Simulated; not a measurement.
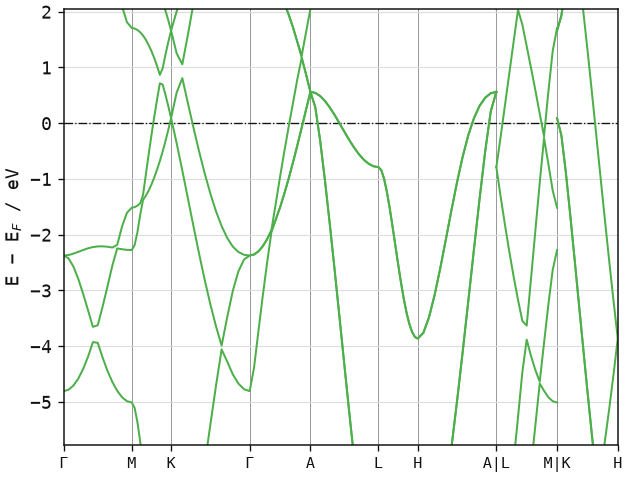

Band structure. Energies are counted from the Fermi level.

What lattice type does the k path imply?

A hexagonal (primitive) lattice: the path Γ–M–K–Γ–A–L–H–A|L–M|K–H runs through the special points of its Brillouin zone.

System: hcp N, space group P6_3/mmc (No. 194), 2 atoms in the cell.

Space group P6_3/mmc (No. 194). a = 2.519 Å, b = 2.519 Å, c = 2.446 Å, α = 90.00°, β = 90.00°, γ = 120.00°
```json
{"atom": "N", "site": "2d", "symmetry": "-6m2", "x": "0.3333", "y": "0.6667", "z": "0.7500"}
```

Method: PBE with D3(BJ) dispersion, built-in PAW polarizable, no spin polarisation, no spin-orbit coupling, 12×12×11 k mesh, 420 eV cutoff, Fermi-Dirac smearing of 0.15 eV.

Does this material conduct, going by its bands?

A metal: bands cross the Fermi level along this path.

The cell is at 7 GPa in this functional. The real solid is made of molecules; this cell is a model form. Bands are joined in order of energy, so crossings between the computed points show as kinks or gaps.

The PBE+D3(BJ) band structure behind this (2 atoms in its input) took 3.2 s (wall time) on 2 threads of Arm Neoverse N1. The host was shared, so the time is rough. The program was a development build.
